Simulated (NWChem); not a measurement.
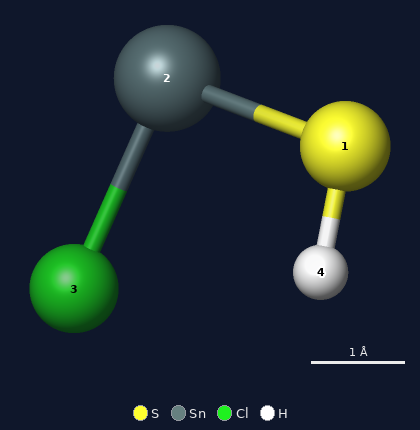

**Figure 1.** The structure (ball-and-stick view, seen at a tilt; atoms are numbered from 1 in the order of the input). Sticks mark near contacts. Bond lengths as drawn: Cl–Sn 2.51 Å, H–S 1.40 Å and S–Sn 2.54 Å.

**Property calculation of SnHSCl (part 1 of 3)**

- system: SnHSCl, SMILES [SH][Sn][Cl]
- method: revTPSS/SBKJC-VDZ, RKS, core potentials sbkjc ecp, COSMO solvent hexane (NWChem 7.3.0)

The geometry was optimised with revTPSS/SBKJC-VDZ.

### Input
```
start clhssn
title "ClHSSn properties"
memory 2200 mb
geometry noautosym
S      0.954507     1.822644    -0.288659
Sn    -0.725099    -0.077131    -0.217296
Cl     0.815540    -1.750698     0.852335
H      2.053114     1.165643     0.270118
end
basis "ao basis" spherical
S library "sbkjc vdz ecp"
Sn library "sbkjc vdz ecp"
Cl library "sbkjc vdz ecp"
H library "sbkjc vdz ecp"
end
ecp
S library "sbkjc ecp"
Sn library "sbkjc ecp"
Cl library "sbkjc ecp"
end
cosmo
solvent hexane
end
dft
xc mgga_x_revtpss mgga_c_revtpss
mult 1
grid fine
convergence energy 1e-06
iterations 150
end
property
dipole
mulliken
quadrupole
moldenfile
molden_norm janpa
end
task dft property
```

Command:
```bash
nwchem clhssn.nw > clhssn.out
```

### What the program printed
```
Northwest Computational Chemistry Package (NWChem) 7.3.0
             --------------------------------------------------------

           Job information
           ---------------

    nwchem branch   = 7.3.0
    use scalapack   = T
    input           = clhssn.nw
    prefix          = clhssn.
    data base       = ./clhssn.db
    status          = startup
    nproc           =        1

           Memory information
           ------------------

    heap     =     72089600 doubles =      550.0 Mbytes
    stack    =     72089597 doubles =      550.0 Mbytes
    global   =    144179200 doubles =     1100.0 Mbytes (distinct from heap & stack)
    total    =    288358397 doubles =     2200.0 Mbytes
    verify   = yes
    hardfail = no

           Directory information
           ---------------------

  0 permanent = .
  0 scratch   = .

                                NWChem Input Module
                                -------------------

                                 ClHSSn properties
                                 -----------------

 Scaling coordinates for geometry "geometry" by  1.889725989
 (inverse scale =  0.529177249)

          ------
          auto-z
          ------
  no constraints, skipping    0.0000000000000000
  no constraints, skipping    0.0000000000000000

                             Geometry "geometry" -> ""
                             -------------------------

 Output coordinates in angstroms (scale by  1.889725989 to convert to a.u.)

  No.       Tag          Charge          X              Y              Z
 ---- ---------------- ---------- -------------- -------------- --------------
    1 S                   16.0000     1.01481110     1.86181625    -0.28004554
    2 Sn                  50.0000    -0.66479490    -0.03795875    -0.20868254
    3 Cl                  17.0000     0.87584410    -1.71152575     0.86094846
    4 H                    1.0000     2.11341810     1.20481525     0.27873146

      Atomic Mass
      -----------

      S                 31.972070
      Sn               117.901800
      Cl                34.968850
      H                  1.007825

 Effective nuclear repulsion energy (a.u.)     401.6075244286

            Nuclear Dipole moment (a.u.)
            ----------------------------
        X                 Y               Z
 ---------------- ---------------- ----------------
     0.0000000000     0.0000000000    -0.0000000000

                                Z-matrix (autoz)
                                --------

 Units are Angstrom for bonds and degrees for angles

      Type          Name      I     J     K     L     M      Value
      ----------- --------  ----- ----- ----- ----- ----- ----------
    1 Stretch                  1     2                       2.53679
    2 Stretch                  1     4                       1.39672
    3 Stretch                  2     3                       2.51366
    4 Bend                     1     2     3                96.01378
    5 Bend                     2     1     4                99.04783
    6 Torsion                  3     2     1     4           0.96718

            XYZ format geometry
            -------------------
     4
 geometry
 S                     1.01481110     1.86181625    -0.28004554
 Sn                   -0.66479490    -0.03795875    -0.20868254
 Cl                    0.87584410    -1.71152575     0.86094846
 H                     2.11341810     1.20481525     0.27873146

 ==============================================================================
                                internuclear distances
 ------------------------------------------------------------------------------
       center one      |      center two      | atomic units |  angstroms
 ------------------------------------------------------------------------------
    2 Sn               |   1 S                |     4.79384  |     2.53679
    3 Cl               |   2 Sn               |     4.75014  |     2.51366
    4 H                |   1 S                |     2.63941  |     1.39672
 ------------------------------------------------------------------------------
                         number of included internuclear distances:          3
 ==============================================================================

 ==============================================================================
                                 internuclear angles
 ------------------------------------------------------------------------------
        center 1       |       center 2       |       center 3       |  degrees
 ------------------------------------------------------------------------------
    2 Sn               |   1 S                |   4 H                |    99.05
    1 S                |   2 Sn               |   3 Cl               |    96.01
 ------------------------------------------------------------------------------
                            number of included internuclear angles:          2
 ==============================================================================

                      Basis "ao basis" -> "" (spherical)
                      -----
  [basis functions not shown]

 Summary of "ao basis" -> "" (spherical)
 ------------------------------------------------------------------------------
       Tag                 Description            Shells   Functions and Types
 ---------------- ------------------------------  ------  ---------------------
 S                       sbkjc vdz ecp               4        8   2s2p
 Sn                      sbkjc vdz ecp               4        8   2s2p
 Cl                      sbkjc vdz ecp               4        8   2s2p
 H                       sbkjc vdz ecp               2        2   2s

                 ECP       "ecp basis" -> "" (cartesian)
                -----
  [basis functions not shown]

                              NWChem Property Module
                              ----------------------

                                 ClHSSn properties

  itol2e modified to match energy
  convergence criterion.

                                 NWChem DFT Module
                                 -----------------

                                 ClHSSn properties

 Summary of "ao basis" -> "ao basis" (spherical)
 ------------------------------------------------------------------------------
       Tag                 Description            Shells   Functions and Types
 ---------------- ------------------------------  ------  ---------------------
 S                       sbkjc vdz ecp               4        8   2s2p
 Sn                      sbkjc vdz ecp               4        8   2s2p
 Cl                      sbkjc vdz ecp               4        8   2s2p
 H                       sbkjc vdz ecp               2        2   2s

 in cosmo_initialize ...
 calling solv_data for solv:hexane

 solvent parameters
 solvname_short: hexane
 solvname_long:  n-hexane
 dielec:        1.8819

          ---------------
          -cosmo- solvent
          ---------------
 Cosmo: York-Karplus, doi: 10.1021/jp992097l
 dielectric constant -eps-     =   1.88
 screen = (eps-1)/(eps    )    =   0.46862
 surface charge correction     = lagrangian

   van der Waals surface
 --------------------------

 ---------- ATOMIC COORDINATES (A.U.) ------------ VDWR(ANG.) --
     1    1.91771490    3.51832255   -0.52920933     2.160
     2   -1.25628021   -0.07173164   -0.39435281     2.223
     3    1.65510535   -3.23431469    1.62695669     2.050
     4    3.99378110    2.27677069    0.52672609     1.300
 number of segments per atom =         32
 number of   points per atom =         32
 atom (   nspa,  nppa )
 ----------------------
    1 (     24,     0 )       0
    2 (     22,     0 )       0
    3 (     26,     0 )       0
    4 (     16,     0 )       0
 number of -cosmo- surface points =       88
 molecular surface =    130.121 angstrom**2
 molecular volume  =    106.431 angstrom**3
 G(cav/disp)       =      1.511 kcal/mol
 -lineq- algorithm             =   0
 -bem- low  level              =   2
 -bem- from -octahedral-
 gaussian surface charge width =   4.50000
 degree of switching           =   1.00000
 switching function tolerance  =   0.00010
 atomic radii =
 --------------
    1  6.000  2.160
    2  4.000  2.223
    3  7.000  2.050
    4  1.000  1.300
 ...... end of -cosmo- initialization ......

  Caching 1-el integrals
  itol2e modified to match energy
  convergence criterion.

            General Information
            -------------------
          SCF calculation type: DFT
          Wavefunction type:  closed shell.
          No. of atoms     :     4
          No. of electrons :    18
           Alpha electrons :     9
            Beta electrons :     9
          Charge           :     0
          Spin multiplicity:     1
          Use of symmetry is: off; symmetry adaption is: off
          Maximum number of iterations: 150
          AO basis - number of functions:    26
                     number of shells:    14
          Convergence on energy requested:  1.00D-07
          Convergence on density requested:  1.00D-05
          Convergence on gradient requested:  5.00D-04

              XC Information
              --------------
          Using LibXC version      7.1.2
                                    mgga_x_revtpss  1.000
                                    mgga_c_revtpss  1.000

             Grid Information
             ----------------
          Grid used for XC integration:  fine
          Radial quadrature: Mura-Knowles
          Angular quadrature: Lebedev.
          Tag              B.-S. Rad. Rad. Pts. Rad. Cut. Ang. Pts.
          ---              ---------- --------- --------- ---------
          S                   1.00      123          11.0       770
          Sn                  1.45      141          10.0       974
          Cl                  1.00      123          11.0       770
          H                   0.35       60          11.0       590
          Grid pruning is: on
          Number of quadrature shells:   447
          Spatial weights used:  Erf1

          Convergence Information
          -----------------------
          Convergence aids based upon iterative change in
          total energy or number of iterations.
          Levelshifting, if invoked, occurs when the
          HOMO/LUMO gap drops below (HL_TOL):  1.00D-02
          DIIS, if invoked, will attempt to extrapolate
          using up to (NFOCK): 10 stored Fock matrices.

                    Damping( 0%)  Levelshifting(0.5)       DIIS
                  --------------- ------------------- ---------------
          dE  on:    start            ASAP                start
          dE off:    2 iters        150 iters           150 iters

      Screening Tolerance Information
      -------------------------------
          Density screening/tol_rho:  1.00D-11
          AO Gaussian exp screening on grid/accAOfunc:  16
          CD Gaussian exp screening on grid/accCDfunc:  20
          XC Gaussian exp screening on grid/accXCfunc:  20
          Schwarz screening/accCoul:  1.00D-08

      Superposition of Atomic Density Guess
      -------------------------------------

 Sum of atomic energies:         -33.21617628

      Non-variational initial energy
      ------------------------------

 Total energy =     -28.086643
 1-e energy   =     -87.828100
 2-e energy   =      38.809507
 HOMO         =      -0.278425
 LUMO         =      -0.052511

   Time after variat. SCF:      0.1
   Time prior to 1st pass:      0.1

 Grid_pts file          = ./clhssn.gridpts.0
 Record size in doubles =  12289        No. of grid_pts per rec  =   3070
 Max. records in memory =    157        Max. recs in file   = *********

           Memory utilization after 1st SCF pass:
           Heap Space remaining (MW):       36.60            36600576
          Stack Space remaining (MW):       72.09            72089308

   convergence    iter        energy       DeltaE   RMS-Dens  Diis-err    time
 ---------------- ----- ----------------- --------- --------- ---------  ------
     COSMO gas phase
 d= 0,ls=0.0,diis     1    -29.0135702897 -4.99D+01  8.52D-02  2.30D-01     0.6
 d= 0,ls=0.0,diis     2    -28.5481821001  4.65D-01  6.08D-02  2.07D+00     1.0
 d= 0,ls=0.0,diis     3    -29.0898144278 -5.42D-01  1.31D-02  1.64D-02     1.4
 d= 0,ls=0.0,diis     4    -29.0892362888  5.78D-04  6.54D-03  2.04D-02     1.8
 d= 0,ls=0.0,diis     5    -29.0944892091 -5.25D-03  1.39D-03  5.79D-04     2.2
  Resetting Diis
 d= 0,ls=0.0,diis     6    -29.0946666535 -1.77D-04  1.01D-04  4.05D-06     2.6
 d= 0,ls=0.0,diis     7    -29.0946676505 -9.97D-07  5.95D-05  1.32D-07     3.1
 d= 0,ls=0.0,diis     8    -29.0946675692  8.13D-08  4.05D-05  3.96D-07     3.5
 d= 0,ls=0.0,diis     9    -29.0946676913 -1.22D-07  9.57D-06  3.99D-08     3.9
 d= 0,ls=0.0,diis    10    -29.0946677006 -9.21D-09  1.63D-06  7.48D-10     4.3

           Memory utilization after 1st SCF pass:
           Heap Space remaining (MW):       36.60            36600216
          Stack Space remaining (MW):       72.09            72089308

   convergence    iter        energy       DeltaE   RMS-Dens  Diis-err    time
 ---------------- ----- ----------------- --------- --------- ---------  ------
     COSMO solvation phase
 d= 0,ls=0.0,diis     1    -29.1018302474 -7.16D-03  6.71D-03  1.44D-03     4.7
 d= 0,ls=0.0,diis     2    -29.1013979065  4.32D-04  3.17D-03  4.43D-03     5.1
 d= 0,ls=0.0,diis     3    -29.1026621960 -1.26D-03  7.29D-04  5.26D-05     5.6
 d= 0,ls=0.0,diis     4    -29.1026687111 -6.52D-06  3.65D-04  5.10D-05     6.0
 d= 0,ls=0.0,diis     5    -29.1026806650 -1.20D-05  7.46D-05  2.03D-06     6.4
 d= 0,ls=0.0,diis     6    -29.1026811161 -4.51D-07  1.58D-05  5.33D-08     6.8
 d= 0,ls=0.0,diis     7    -29.1026811342 -1.81D-08  7.49D-07  1.49D-10     7.3

         Total DFT energy =      -29.102681134165
      One electron energy =      -88.400362213794
           Coulomb energy =       44.751363608811
    Exchange-Corr. energy =       -6.348801119177
 Nuclear repulsion energy =       20.931950125749

             COSMO energy =       -0.036831535754

 Numeric. integr. density =       18.000000255021

     Total iterative time =      7.2s

                                   COSMO solvation results
                                   -----------------------

                 gas phase energy =       -29.094667700552
                 sol phase energy =       -29.102681134165
 (electrostatic) solvation energy =         0.008013433613 (    5.03 kcal/mol)

                       DFT Final Molecular Orbital Analysis
                       ------------------------------------

 Vector    1  Occ=2.000000D+00  E=-7.452346D-01
              MO Center=  7.8D-01, -1.6D+00,  7.8D-01, r^2= 1.0D+00
   Bfn.  Coefficient  Atom+Function         Bfn.  Coefficient  Atom+Function
  ----- ------------  ---------------      ----- ------------  ---------------
    17      0.736197  3 Cl s                 21      0.250355  3 Cl s
     9      0.120832  2 Sn s                  1      0.077084  1 S  s
    19      0.055017  3 Cl py                10      0.050824  2 Sn px
    18     -0.046582  3 Cl px                11     -0.035163  2 Sn py
    20     -0.033870  3 Cl pz                12      0.028537  2 Sn pz

 Vector    2  Occ=2.000000D+00  E=-6.862578D-01
              MO Center=  1.1D+00,  1.5D+00, -1.4D-01, r^2= 1.3D+00
   Bfn.  Coefficient  Atom+Function         Bfn.  Coefficient  Atom+Function
  ----- ------------  ---------------      ----- ------------  ---------------
     1      0.724804  1 S  s                  5      0.141434  1 S  s
    25      0.137167  4 H  s                  3     -0.120702  1 S  py
     9      0.113770  2 Sn s                 17     -0.112192  3 Cl s
    26      0.091595  4 H  s                  4      0.055336  1 S  pz
    11      0.053401  2 Sn py                 2      0.052968  1 S  px

 Vector    3  Occ=2.000000D+00  E=-4.525219D-01
              MO Center=  4.3D-02,  1.4D-01, -3.4D-02, r^2= 3.5D+00
   Bfn.  Coefficient  Atom+Function         Bfn.  Coefficient  Atom+Function
  ----- ------------  ---------------      ----- ------------  ---------------
     9      0.739757  2 Sn s                  2     -0.242605  1 S  px
    17     -0.154128  3 Cl s                 26     -0.128003  4 H  s
    19      0.125688  3 Cl py                18     -0.115419  3 Cl px
    25     -0.108227  4 H  s                 21     -0.107020  3 Cl s
     1     -0.093512  1 S  s                 13      0.089844  2 Sn s
```

Time and hardware: the NWChem run behind this (4 atoms in its input) needed 8.4 s (wall time) on one thread of AMD EPYC 9R14 (Zen 4). The host was shared with other jobs, which can slow a run.
